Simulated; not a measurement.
## KTaO3 (Pm-3m): largest Born charge in size, a third of the trace against volume, fitted and tested on a withheld row

System: KTaO3 (Pm-3m), 3 O, 1 K and 1 Ta in the cell. From the study “KTaO3 (Pm-3m): zone-centre modes under pressure”.

Method: DFT PBE, scalar-relativistic, plane waves, PAW; PAW set soft_1. Settings shared by all rows: cutoff 420 eV, 8×8×8 k-mesh. Spin-orbit coupling is left out, which can matter for the heavy elements here. Only the zone centre was solved, so an instability at another wavevector cannot show here.

Each row is one cell with its response, relaxed at fixed volume as far as symmetry leaves anything free; energies are extrapolated to zero smearing, and E0 is that at rest; imaginary frequencies occur in the series; shape and atoms are relaxed in each cell where symmetry leaves them free.

The table, with one value held back:

```tsv
volume (Å³/atom)	largest Born charge in size, a third of the trace (e)
11.722	8.6065
11.982	8.6246
12.243	8.6452
12.503	8.6682
12.764	8.6932
12.894	8.7069
13.024	8.7275
13.284	8.7504
13.545	?
13.805	8.8159
```

Q: What largest Born charge in size, a third of the trace should the row at volume = 13.545 Å³/atom hold? Fit a suitable law to the other rows.

**Law.** No simple law fixes how Z* follows the volume; over a few percent its logarithm is smooth, so a cubic in u = ln(V/12.894) is fitted. In symbols, ln Z* = c0 + c1 u + c2 u² + c3 u³, with largest Born charge in size, a third of the trace in e.

**Fit.** Least squares on 9 rows gives c0 = 2.16429, c1 = 0.159776, c2 = 0.331604 and c3 = -0.513903.

```tsv
volume (Å³/atom)	ln Z*	computed	fit	computed − fit
11.722	2.1525	8.6065	8.60652	-0.00002
11.982	2.1546	8.6246	8.62407	0.00053
12.243	2.1570	8.6452	8.64494	0.00026
12.503	2.1597	8.6682	8.66853	-0.00033
12.764	2.1625	8.6932	8.69463	-0.00143
12.894	2.1641	8.7069	8.70842	-0.00152
13.024	2.1665	8.7275	8.72267	0.00483
13.284	2.1691	8.7504	8.75243	-0.00203
13.805	2.1766	8.8159	8.81610	-0.00020
```

At u = 0 the slope d ln Z* / d ln V is 0.16, so Z* rises as the cell expands.

**Prediction.** At volume = 13.545 Å³/atom, the fit gives ln Z* = 2.1729, so the law predicts 8.78375 e. The computed value is 8.7825 e, 0.00125 below the prediction (under 0.1 % of it). The row lies between fitted rows, so this is an interpolation.

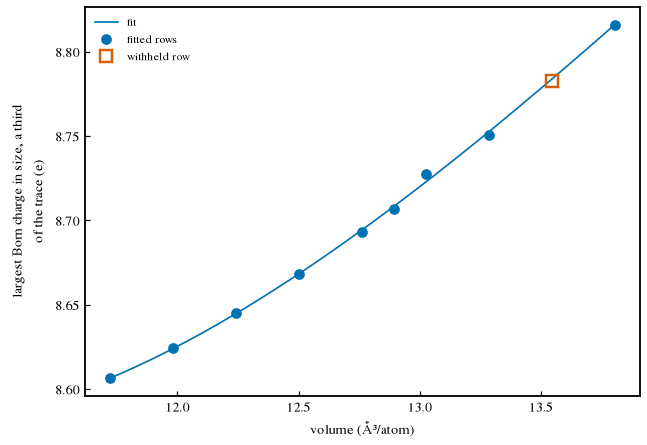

The rows, the fitted law and the withheld row.

Wall times in the study that this comes from, which may hold more runs than are used here (PBE, KTaO3, 5 atoms, k-mesh 8×8×8, cutoff 420 eV), all on 4 threads of Intel Xeon Platinum 8259CL at 2.50GHz (Skylake/Cascade Lake), shared host:

| run | runs | wall time |
| --- | --- | --- |
| cell relaxation | 2 | 3.7 to 8.7 s each |
| DFPT phonons and Raman tensors | 1 | 2.2 min |
| SCF | 9 | 1.1 to 1.8 s each |
| DFPT phonons | 9 | 55 to 69 s each |

[Logs are printed without paths, hosts, clocks, repeated set-up lines and the standing remarks that a program may print on its own settings, such as how far it seeks lower states.]

[Hosts, paths, dates, database ids (printed as entryN), source tags and the programs' standing remarks are cut or masked in the printed files.]
